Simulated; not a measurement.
# K2LiAlF6 (Fm-3m):V_F, thermodynamic levels from a 40-atom cell

Wanted: the transition levels of a vacancy in K2LiAlF6 (Fm-3m), from a cell of 40 host atoms with 1 F taken out.

Program: an electronic-structure code. Level of theory: place-levels on PBEsol runs: charge-transition levels and formation energies with image-charge correction and potential alignment at the atomic sites; PAW set soft_1. Results are calculated unless marked as measured.

## Step 1: The starting structure

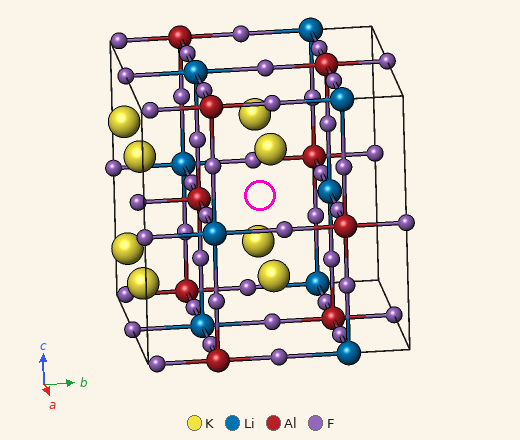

The cell as given, slightly off an axis (potassium yellow, lithium blue, aluminium red, fluorine purple). A ring marks the centre wherever it is empty. Some periodic images of atoms are drawn too.

The cell holds 39 atoms: 8 K, 4 Li, 4 Al and 23 F. Cell: a = 7.835 Å, b = 7.835 Å, c = 7.835 Å, α = 90.0°, β = 90.0°, γ = 90.0°. It derives from K2LiAlF6 (space group Fm-3m). Nearest the centre at fractional (0.500, 0.233, 0.500): Al15 at 1.83 Å, Li12 at 2.09 Å, F23 at 2.58 Å, F19 at 2.58 Å, F25 at 2.58 Å, F38 at 2.58 Å, K1 at 2.77 Å, K7 at 2.77 Å.

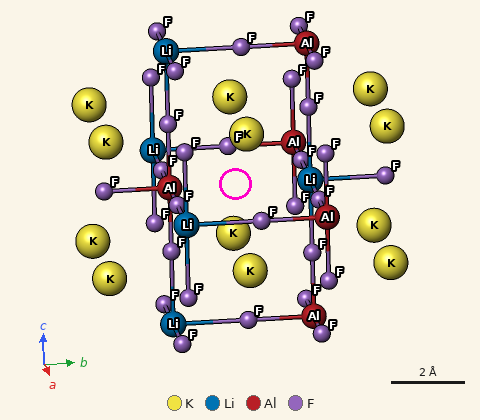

The atoms within 5 Å of the centre. A ring marks the centre wherever it is empty.

Known beforehand: the electronic dielectric constant, 2.12, and the static one, 7.86, computed on the host (DFPT, PBEsol).

The cell's shortest repeat is 7.8 Å.

## Step 2: Charge states

A transition level is the Fermi level at which two charge states cost the same, so each charge needs its own total energy, at its own relaxed structure.

The atoms start from small random displacements, which break the site symmetry. Forces are taken at one point at (¼, ¼, ¼). The cell holds 1 electron more than the neutral one, with a uniform background that keeps it neutral on the whole.

The sampling was tested on the host first: at the k-points planned (1x1x1 shifted 0.25 0.25 0.25) its energy lies 0.000 eV an atom from the dense-mesh value, under the bound of 0.02 eV set for this test; that bounds the host's error, not the defect's.

One state's input; the others differ in charge, spin, start and seed, and in occupations where the table says so.

Contents of qm1.relax/input.yaml:

```yaml
crystal:
  lattice:
    - [7.83536723, 0.0, 0.0]
    - [0.0, 7.83536723, 0.0]
    - [0.0, 0.0, 7.83536723]
  atoms:
    - { symbol: K, position: [0.25, 0.25, 0.75] }
    - { symbol: K, position: [0.25, 0.75, 0.25] }
    - { symbol: K, position: [0.75, 0.25, 0.25] }
    - { symbol: K, position: [0.75, 0.75, 0.75] }
    - { symbol: K, position: [0.25, 0.25, 0.25] }
    - { symbol: K, position: [0.25, 0.75, 0.75] }
    - { symbol: K, position: [0.75, 0.25, 0.75] }
    - { symbol: K, position: [0.75, 0.75, 0.25] }
    - { symbol: Li, position: [0.0, 0.0, 0.5] }
    - { symbol: Li, position: [0.0, 0.5, 0.0] }
    - { symbol: Li, position: [0.5, 0.0, 0.0] }
    - { symbol: Li, position: [0.5, 0.5, 0.5] }
    - { symbol: Al, position: [0.0, 0.0, 0.0] }
    - { symbol: Al, position: [0.0, 0.5, 0.5] }
    - { symbol: Al, position: [0.5, 0.0, 0.5] }
    - { symbol: Al, position: [0.5, 0.5, 0.0] }
    - { symbol: F, position: [0.23307996, 0.0, 0.0] }
    - { symbol: F, position: [0.23307996, 0.5, 0.5] }
    - { symbol: F, position: [0.73307996, 0.0, 0.5] }
    - { symbol: F, position: [0.73307996, 0.5, 0.0] }
    - { symbol: F, position: [0.0, 0.0, 0.23307996] }
    - { symbol: F, position: [0.0, 0.5, 0.73307996] }
    - { symbol: F, position: [0.5, 0.0, 0.73307996] }
    - { symbol: F, position: [0.5, 0.5, 0.23307996] }
    - { symbol: F, position: [0.26692004, 0.0, 0.5] }
    - { symbol: F, position: [0.26692004, 0.5, 0.0] }
    - { symbol: F, position: [0.76692004, 0.0, 0.0] }
    - { symbol: F, position: [0.76692004, 0.5, 0.5] }
    - { symbol: F, position: [0.0, 0.23307996, 0.0] }
    - { symbol: F, position: [0.0, 0.73307996, 0.5] }
    - { symbol: F, position: [0.5, 0.73307996, 0.0] }
    - { symbol: F, position: [0.0, 0.26692004, 0.5] }
    - { symbol: F, position: [0.0, 0.76692004, 0.0] }
    - { symbol: F, position: [0.5, 0.26692004, 0.0] }
    - { symbol: F, position: [0.5, 0.76692004, 0.5] }
    - { symbol: F, position: [0.0, 0.0, 0.76692004] }
    - { symbol: F, position: [0.0, 0.5, 0.26692004] }
    - { symbol: F, position: [0.5, 0.0, 0.26692004] }
    - { symbol: F, position: [0.5, 0.5, 0.76692004] }
  host:
    repeats: [1, 1, 1]
    atoms:
      - { symbol: K, position: [0.25, 0.25, 0.75] }
      - { symbol: K, position: [0.25, 0.75, 0.25] }
      # ... 38 more atoms of the perfect host
total_charge: -1
basis:
  ecutwfc: 420
  xc_grid: 2
hamiltonian:
  xc: pbesol
  pseudopotentials: { kind: paw, paw: { folder: soft_1 }, xc_functional: pbe }
kpoints:
  mp_grid: { grid: [1, 1, 1], shift: [0.25, 0.25, 0.25] }
scf:
  occupations: { method: fixed }
  max_iter: 100
output:
  forces: true
  charged_corrections:
    epsilon: 2.12
    static_epsilon: 7.86
    defect_position: [0.5, 0.23308, 0.5]
relax:
  f_tol: 0.02
  max_steps: 80
  random_displacement: { seed: 5274 }
checkpoint:
  write: "../qm1.relax.run"
  compress: false
  write_wavefunctions: true
  write_every: 100000
```

Started as:

```
> dft run input.yaml --threads 8 --pin off --max-ram 15073MiB --backend cpu --events-out ev --progress --plain --runs-dir out
```

The run of this state that the levels use, under PBEsol:

Contents of qm1.point/input.yaml:

```yaml
crystal:
  checkpoint: "../qm1.relax.run"
  host: checkpoint
total_charge: -1
basis:
  ecutwfc: 420
  xc_grid: 2
hamiltonian:
  xc: pbesol
  pseudopotentials: { kind: paw, paw: { folder: soft_1 }, xc_functional: pbe }
kpoints:
  mp_grid: { grid: [1, 1, 1], shift: [0.25, 0.25, 0.25] }
scf:
  occupations: { method: fixed }
  max_iter: 100
output:
  forces: true
  eigenvalues: true
  charged_corrections:
    epsilon: 2.12
    static_epsilon: 7.86
    defect_position: [0.5, 0.23308, 0.5]
  eigenstates: { localisation: true }
  populations: true
  band_densities: [{ bands: [v1, v1] }, { bands: [c1, c1] }]
  write_density: true
  write_potential: true
  volumetric_format: npy
checkpoint:
  read: "../qm1.relax.run"
  write: "../qm1.point.run"
  compress: false
  write_wavefunctions: false
  write_every: 100000
```

Relaxations under PBEsol at one point at (¼, ¼, ¼); times on 8 threads of Arm Neoverse N1, shared host:

| charge | moment (μB) | occupations | outcome | steps | largest displacement against the far atoms (Å) | time |
| --- | --- | --- | --- | --- | --- | --- |
| −1 | 0 | fixed | converged | 12 | 0.29 | 37 s |
| 0 | 1 | fixed | converged | 5 | 0.15 | 31 s |
| +1 | 0 | fixed | converged | 6 | 0.19 | 19 s |

Single points under PBEsol at one point at (¼, ¼, ¼); times on 8 threads of Arm Neoverse N1, shared host:

| charge | moment (μB) | occupations | outcome | time |
| --- | --- | --- | --- | --- |
| −1 | 0 | fixed | converged | 3.5 s |
| 0 | 1 | fixed | converged | 9.3 s |
| +1 | 0 | fixed | converged | 4.4 s |

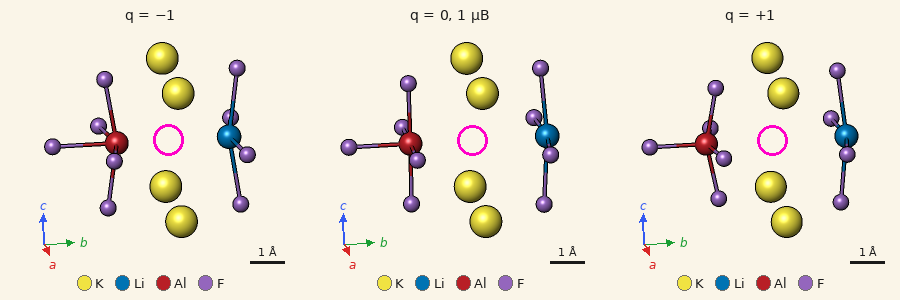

The structures near the centre after relaxation with PBEsol, by charge. A ring marks the centre wherever it is empty.

Distances (Å) from the ideal centre to the nearest atoms after relaxation with PBEsol:

| charge | moment (μB) | 1. | 2. | 3. | 4. | 5. | 6. |
| --- | --- | --- | --- | --- | --- | --- | --- |
| −1 | 0 | Al 1.55 | Li 1.80 | F 2.71 | F 2.71 | F 2.71 | F 2.71 |
| 0 | 1 | Al 1.84 | Li 2.23 | F 2.61 | F 2.62 | F 2.62 | F 2.62 |
| +1 | 0 | Al 2.01 | Li 2.26 | F 2.41 | F 2.41 | F 2.43 | F 2.43 |

## Step 3: place-levels, PBEsol, one point at (¼, ¼, ¼)

A charged cell interacts with its images and the background, and its potential has another zero than the host's. place-levels removes the first by a point-charge model, screened by the static dielectric constant since the ions have relaxed around the charge, and the second by comparing potentials at atoms far from the defect.

The host is a run of the defect-free crystal in the same cutoffs, grids and k-points, so that basis and sampling errors cancel in part in the differences. Its band edges come from a run of the primitive cell that searches the zone for them. Chemical potentials are energies per atom of F (F2 molecule), run with the same functional and cutoff.

Contents of levels.point.yaml:

```yaml
host:
  run: host.point.run
  levels_from: { run: edges.point.run }
states: [qm1.point.run, q0_M1.point.run, qp1.point.run]
geometry_from:
  qm1.point.run: qm1.relax.run
  q0_M1.point.run: q0_M1.relax.run
  qp1.point.run: qp1.relax.run
  host.point.run: host.relax.run
chemical_potentials:
  F:
    energy: -797.650638
    dataset: "<sha256 of the dataset>"
epsilon: 2.12
static_epsilon: 7.86
vertical:
  - { from: qm1.point.run, to: qm1.point_neutral.run }
  - { from: qp1.point.run, to: qp1.point_neutral.run }
```

Started as:

```
> dft place-levels levels.point.yaml -- --threads 8 --pin off --max-ram 15073MiB
```

Numbers of over 12 decimals in the logs are rounded to 6 here.

The program printed:

```text
[... repeated set-up lines and file paths are left out, and long positions are rounded to six places ...]
(+1/0) 5.553 eV above the valence edge, 2.138 eV under the conduction edge
(0/-1) 6.517 eV above the valence edge, 1.174 eV under the conduction edge
formation energy of charge +1: +1.165 eV with the Fermi level at the valence edge
formation energy of charge 0: +6.718 eV with the Fermi level at the valence edge
formation energy of charge -1: +13.235 eV with the Fermi level at the valence edge
vertical -1 to 0: no energy, since no alignment is typed
  the change from vertical[0].from (qm1.point.run) to vertical[0].to (qm1.point_neutral.run): by its potential at epsilon 2.12 it stands at 0.500 0.180 0.500, with an rms radius of about 1.6 Å (0.9 0.9 0.9 Å across the planes of the cell's vectors); [...]
vertical +1 to 0: no energy, since no alignment is typed
  the change from vertical[1].from (qp1.point.run) to vertical[1].to (qp1.point_neutral.run): by its potential at epsilon 2.12 it stands at 0.501 0.214 0.502, with an rms radius of about 1.8 Å (1.0 1.2 1.0 Å across the planes of the cell's vectors); [...]
  edges by pbesol of host.levels_from (edges.point.run), its mesh sampled to repeats of 33.24 Å (the valence edge +0.087 eV and the conduction edge -0.731 eV from those of the host's own run), gap 7.691 eV; the host is sampled to repeats of 11.08 Å
  the defect's cells are sampled to repeats of 11.08 Å, like sampling
  charge +1: -33514.5687 eV with its correction of +0.186 eV, at epsilon 7.86, aligned at sites: -0.1456 eV, mean over 24 atomic sites at or beyond 3.92 Å from the defect at [0.5000, 0.2331, 0.5000], with +0.000000 for the charge's moments and without [...]
  charge 0: +0.000 eV for its dipole among its images, +0.001 omitted
  charge -1: -33498.0409 eV with its correction of +0.486 eV, at epsilon 7.86, aligned at sites: -0.1545 eV, mean over 24 atomic sites at or beyond 3.92 Å from the defect at [0.5000, 0.2331, 0.5000], with +0.000010 for the charge's moments and without [...]
  of states[2] (qp1.point.run): its alignment with the host at atomic sites is doubtful: the mean over the far sites moves by +0.0632 eV from their farther parts to their nearer, more than 0.05 eV. [...]
  of states[0] (qm1.point.run): its displacements don't fall off away from the defect: farther atoms stand 0.023 Å off the host's places. [...]
  of vertical[0].from (qm1.point.run): its displacements don't fall off away from the defect: farther atoms stand 0.023 Å off the host's places. [...]
  of vertical[0].to (qm1.point_neutral.run): its displacements don't fall off away from the defect: farther atoms stand 0.023 Å off the host's places. [...]
```

Run time: 0.52 s. Hardware: 8 threads of Arm Neoverse N1, shared host.

Under PBEsol the gap is 7.69 eV, (+1/0) 5.55, (0/−1) 6.52 eV.

Levels between the charges placed, in eV above the valence top:

|  | gap (eV) | (+1/0) | (0/−1) |
| --- | --- | --- | --- |
| PBEsol | 7.69 | 5.55 | 6.52 |

Corrections by state:

| charge | moment (μB) | image terms and alignment (eV) | band filling (eV) | ε used | over the lowest of its charge, as the program ranks them, band filling apart (eV) |
| --- | --- | --- | --- | --- | --- |
| +1 | 0.0 | 0.186 | - | 7.86 | 0.000 |
| 0 | 1.0 | 0.000 | - | - | 0.000 |
| −1 | 0.0 | 0.486 | - | 7.86 | 0.000 |

The charged structures listed were also run neutral, and place-levels reads from each pair, by the potential or the spins, how wide the charge is by which they differ; that can be the carrier of either run.

| charge | rms radius (Å) | spread where it is widest against the cell (Å) | wide from (Å) | reading |
| --- | --- | --- | --- | --- |
| +1 | 1.8 | 1.19 | 1.36 | narrow |
| −1 | 1.6 | 0.93 | 1.36 | narrow |

The neutral runs of these pairs need not share the spin of the lowest neutral state, and very wide values only mean spread over the cell.

From the program's caveats on the states, each cut to its opening words:

- charge +1: its alignment with the host at atomic sites is doubtful: the mean over the far sites moves by +0.0632 eV from their farther parts to their nearer, more than [...]
- charge −1: its displacements don't fall off away from the defect: farther atoms stand 0.023 Å off the host's places

Chemical potentials of the elements' reference phases, run alike. Formation energy by charge state (elemental references; gap 7.69 eV):

| charge | at valence top (eV) | at conduction bottom (eV) | correction included (eV) |
| --- | --- | --- | --- |
| +1 | 1.16 | 8.86 | 0.19 |
| 0 | 6.72 | 6.72 | 0.00 |
| −1 | 13.24 | 5.54 | 0.49 |

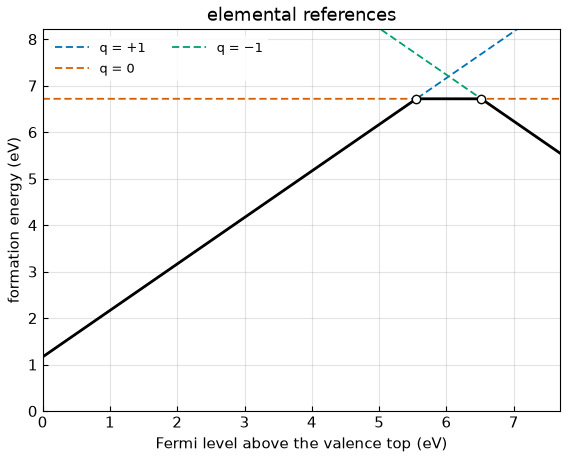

Formation energy against Fermi level; the thick line follows the lowest charge state and circles mark the transition levels.

Charge transition levels, in eV, zero at the valence-band top of the host:

|  | conduction bottom | valence top |
| --- | --- | --- |
| V_F | 7.69 | 0.00 |

|  | level | energy (eV) |
| --- | --- | --- |
| V_F | (+1/0) | 5.55 |
| V_F | (0/−1) | 6.52 |

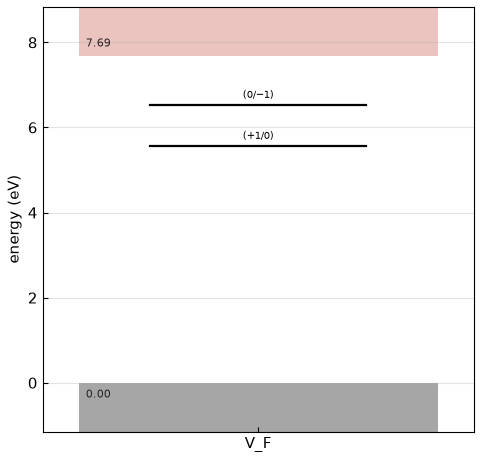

Charge transition levels. Shaded: valence and conduction bands.

## Step 4: Placing the levels, PBEsol, cutoff 200

Contents of qm1.s0/input.yaml:

```yaml
crystal:
  checkpoint: "../qm1.relax.run"
  host: checkpoint
total_charge: -1
basis:
  ecutwfc: 200
  xc_grid: 2
hamiltonian:
  xc: pbesol
  pseudopotentials: { kind: paw, paw: { folder: soft_1 }, xc_functional: pbe }
kpoints:
  mp_grid: { grid: [1, 1, 1], shift: [0.25, 0.25, 0.25] }
scf:
  occupations: { method: fixed }
  max_iter: 100
output:
  forces: true
  eigenvalues: true
  charged_corrections:
    epsilon: 2.12
    static_epsilon: 7.86
    defect_position: [0.5, 0.23308, 0.5]
checkpoint:
  write: "../qm1.s0.run"
  compress: false
  write_wavefunctions: false
  write_every: 100000
```

It took 4 s on 8 threads; peak memory 0.44 GiB.

Contents of levels.s0.yaml:

```yaml
host:
  run: host.s0.run
  levels_from: { run: edges.s0.run }
states: [qm1.s0.run, q0_M1.s0.run, qp1.s0.run]
geometry_from:
  qm1.s0.run: qm1.relax.run
  q0_M1.s0.run: q0_M1.relax.run
  qp1.s0.run: qp1.relax.run
  host.s0.run: host.relax.run
```

Started as:

```
> dft place-levels levels.s0.yaml -- --threads 8 --pin off --max-ram 15073MiB
```

The program printed:

```text
(+1/0) 5.180 eV above the valence edge, 2.042 eV under the conduction edge
(0/-1) 5.884 eV above the valence edge, 1.338 eV under the conduction edge
  edges by pbesol of host.levels_from (edges.s0.run), its mesh sampled to repeats of 33.24 Å (the valence edge +0.342 eV and the conduction edge -0.743 eV from those of the host's own run), gap 7.222 eV; the host is sampled to repeats of 11.08 Å
[... the lines on each state left out ...]
```

Run time: 0.34 s. Hardware: 8 threads.

Under PBEsol the gap is 7.22 eV, (+1/0) 5.18, (0/−1) 5.88 eV; the stage before (PBEsol) gave a gap of 7.69 eV and levels within 0.63 eV of these.

## Step 5: Levels against the band edges, PBEsol, cutoff 300

qm1.s1/input.yaml, as its differences from qm1.s0/input.yaml of step 4:

```diff
@@ -5,3 +5,3 @@
 basis:
-  ecutwfc: 200
+  ecutwfc: 300
   xc_grid: 2
@@ -23,3 +23,3 @@
 checkpoint:
-  write: "../qm1.s0.run"
+  write: "../qm1.s1.run"
   compress: false
```

Wall time 6 s (8 threads); peak memory 0.58 GiB; 31 s of CPU time.

Contents of levels.s1.yaml:

```yaml
host:
  run: host.s1.run
  levels_from: { run: edges.s1.run }
states: [qm1.s1.run, q0_M1.s1.run, qp1.s1.run]
geometry_from:
  qm1.s1.run: qm1.relax.run
  q0_M1.s1.run: q0_M1.relax.run
  qp1.s1.run: qp1.relax.run
  host.s1.run: host.relax.run
```

Started as:

```
> dft place-levels levels.s1.yaml -- --threads 8 --pin off --max-ram 15073MiB
```

The program printed:

```text
(+1/0) 5.556 eV above the valence edge, 2.121 eV under the conduction edge
(0/-1) 6.540 eV above the valence edge, 1.137 eV under the conduction edge
[...]
[... the lines on each state left out ...]
```

Elapsed: 0.32 s, on 8 threads.

Under PBEsol the gap is 7.68 eV, (+1/0) 5.56, (0/−1) 6.54 eV; the stage before (PBEsol) gave a gap of 7.22 eV and levels within 0.66 eV of these.

## Step 6: Levels against the band edges, PBEsol, cutoff 380

qm1.s2/input.yaml, as its differences from qm1.s1/input.yaml of step 5:

```diff
@@ -5,3 +5,3 @@
 basis:
-  ecutwfc: 300
+  ecutwfc: 380
   xc_grid: 2
@@ -23,3 +23,3 @@
 checkpoint:
-  write: "../qm1.s1.run"
+  write: "../qm1.s2.run"
   compress: false
```

The job ended after 7.5 s (8 threads; peak memory 0.7 GiB).

Contents of levels.s2.yaml:

```yaml
host:
  run: host.s2.run
  levels_from: { run: edges.s2.run }
states: [qm1.s2.run, q0_M1.s2.run, qp1.s2.run]
geometry_from:
  qm1.s2.run: qm1.relax.run
  q0_M1.s2.run: q0_M1.relax.run
  qp1.s2.run: qp1.relax.run
  host.s2.run: host.relax.run
```

Started as:

```
> dft place-levels levels.s2.yaml -- --threads 8 --pin off --max-ram 15073MiB
```

The program printed:

```text
(+1/0) 5.556 eV above the valence edge, 2.136 eV under the conduction edge
(0/-1) 6.520 eV above the valence edge, 1.173 eV under the conduction edge
[...]
[... the lines on each state left out ...]
```

Elapsed: 0.31 s, on 8 threads.

Under PBEsol the gap is 7.69 eV, (+1/0) 5.56, (0/−1) 6.52 eV; the stage before (PBEsol) gave a gap of 7.68 eV and levels within 0.02 eV of these.

## Step 7: place-levels, PBEsol, cutoff 460

qm1.s3/input.yaml, as its differences from qm1.s2/input.yaml of step 6:

```diff
@@ -5,3 +5,3 @@
 basis:
-  ecutwfc: 380
+  ecutwfc: 460
   xc_grid: 2
@@ -23,3 +23,3 @@
 checkpoint:
-  write: "../qm1.s2.run"
+  write: "../qm1.s3.run"
   compress: false
```

Run time: 7.2 s. Hardware: 8 threads; peak memory 0.85 GiB; 44 s of CPU time.

Contents of levels.s3.yaml:

```yaml
host:
  run: host.s3.run
  levels_from: { run: edges.s3.run }
states: [qm1.s3.run, q0_M1.s3.run, qp1.s3.run]
geometry_from:
  qm1.s3.run: qm1.relax.run
  q0_M1.s3.run: q0_M1.relax.run
  qp1.s3.run: qp1.relax.run
  host.s3.run: host.relax.run
```

Started as:

```
> dft place-levels levels.s3.yaml -- --threads 8 --pin off --max-ram 15073MiB
```

The program printed:

```text
(+1/0) 5.552 eV above the valence edge, 2.138 eV under the conduction edge
(0/-1) 6.517 eV above the valence edge, 1.174 eV under the conduction edge
[...]
[... the lines on each state left out ...]
```

Run time: 0.32 s. Hardware: 8 threads.

Under PBEsol the gap is 7.69 eV, (+1/0) 5.55, (0/−1) 6.52 eV; the stage before (PBEsol) gave a gap of 7.69 eV and levels within 0.00 eV of these.

(Continued in part 2 of 2.)

[Logs are printed without paths, hosts, clocks, repeated set-up lines and the standing remarks that a program may print on its own settings, such as how far it seeks lower states.]

[Hosts, paths, dates, database ids (printed as entryN), source tags and the programs' standing remarks are cut or masked in the printed files.]

[Where a table of states has a column of steps, it counts the stored structures, which are thinned; the runs took as many ionic steps or more.]

[A defect's name tells the site on which it was built; relaxed atoms can leave that site.]

[For some hosts the program warned that the k-mesh of the response run may be too coarse for force constants and the static dielectric constant; such warnings are not shown here.]
